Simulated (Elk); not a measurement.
**BaF2 (Fm-3m): least direct gap against volume**

The cell of BaF2 (Fm-3m) is scaled evenly and the response computed anew at each volume, on one mesh. The atoms keep their fractional positions.

Cell: a, b, c = 4.384, 4.384, 4.384 Å (primitive vectors), 3 atoms.

Method: Elk 11.2.3 (patched build), LDA, independent particles, k-mesh 9×9×9, Lorentzian half width 0.15 eV.

Launch of the response step: `OMP_NUM_THREADS=4 elk`. The series took 2.2 min in all, its band step included, on 4 threads of Arm Neoverse N1, on a shared host.

| V/V₀ | V (Å³, primitive cell) | least direct gap (eV) |
| --- | --- | --- |
| 0.94 | 56.01 | 6.857 |
| 0.96 | 57.20 | 6.761 |
| 0.98 | 58.39 | 6.659 |
| 1.00 | 59.58 | 6.559 |
| 1.02 | 60.78 | ? |
| 1.04 | 61.97 | 6.369 |
| 1.06 | 63.16 | 6.278 |

For small changes the quantity should be close to linear in ln V.

Working, on the rows shown:

| x = ln(V/V₀) | y = least direct gap |
| --- | --- |
| -0.0618754 | 6.857 |
| -0.040822 | 6.761 |
| -0.0202027 | 6.659 |
| 0 | 6.559 |
| 0.0392207 | 6.369 |
| 0.0582689 | 6.278 |

Means: x̄ = -0.0042351, ȳ = 6.5805. Σ(x − x̄)(y − ȳ) = -0.05198, Σ(x − x̄)² = 0.01073. Slope = -0.05198 / 0.01073 = -4.845; intercept = ȳ − slope · x̄ = 6.56. The line misses the rows shown by at most 0.0032 eV.

**Question.** Fill in the last column of the withheld row.

**Answer.** At x = 0.019803 the line gives y = 6.464 eV. The run gave 6.463 eV, so the interpolation is off by 0.001 eV, 0.2 % of the range in the table.

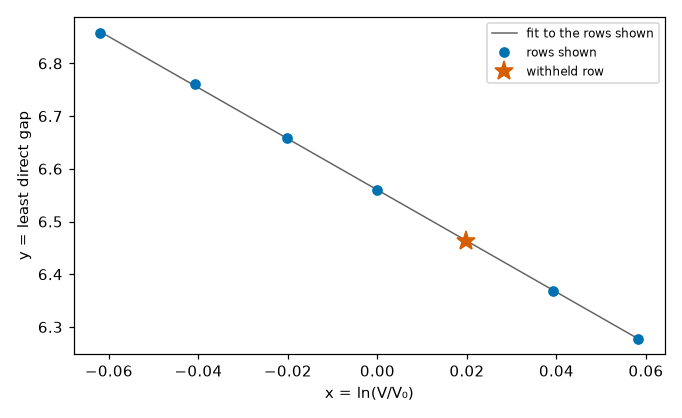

Between the rows on either side of x = 0 the slope is (6.463 − 6.659) / (0.019803 − (-0.020203)) = -4.899. That is a volume deformation potential of -4.9 eV: the least direct gap on this mesh widens by 49 meV for each per cent of compression. LDA gaps are as a rule too small. Spin-orbit coupling is left out.
